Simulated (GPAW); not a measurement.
# Optical response of GaS

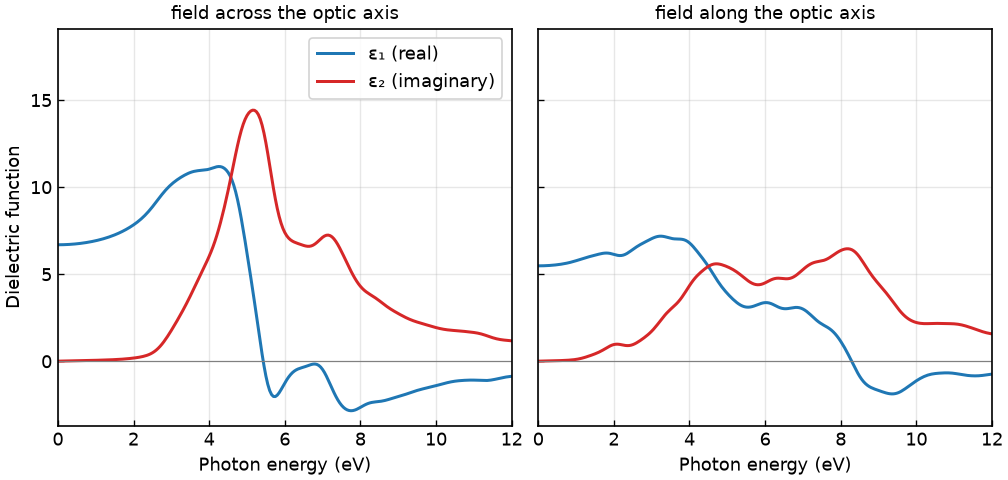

GaS, hexagonal, space group P6₃/mmc (No. 194); a = 3.585 Å and c = 15.500 Å. GPAW computed the response with LDA, in the random-phase approximation with local fields, on a mesh of 12 × 12 × 6 k-points, with Lorentzian lines of 0.20 eV full width, widened afterwards by a Gaussian of 0.51 eV to dampen the ripples of the k-mesh.

With the ions held still, the dielectric constant at zero frequency is 6.68 with the field across the optic axis; its root, 2.58, is the refractive index between the lattice vibrations and the gap. ε₂ is largest at 5.2 eV, where it reaches 14.4. ε₁ turns negative at 5.4 eV. With the field along the optic axis, ε₁ starts from 5.46 (an index of 2.34). ε₂ is largest at 8.2 eV, where it reaches 6.45, with a further clear peak at 4.7 eV. ε₁ turns negative at 8.3 eV. The smallest vertical gap on the mesh is 1.42 eV.

Small bumps, above all near the onset, can be left over from the k-mesh. The attraction between electron and hole is left out; it would move strength to lower energies. Since LDA tends to underestimate gaps, a measured spectrum probably starts at higher energy, and what the run absorbs below the true gap is an error of the functional.

Measured cost of this study's runs, whether or not they are used above (GPAW, LDA, GaS, 8 atoms, cutoff 250 eV), all on 1 thread of Arm Neoverse V2, shared host:

| run | k-mesh | local-field cutoff | wall time |
| --- | --- | --- | --- |
| SCF | 9×9×2 | – | 15 s |
| states at fixed density | 12×12×6 | – | 6.2 min |
| dielectric function | 12×12×6 | 60 eV | 55 s |

Each time is that of one step. Some steps read the files of earlier runs, which need not all be listed here.
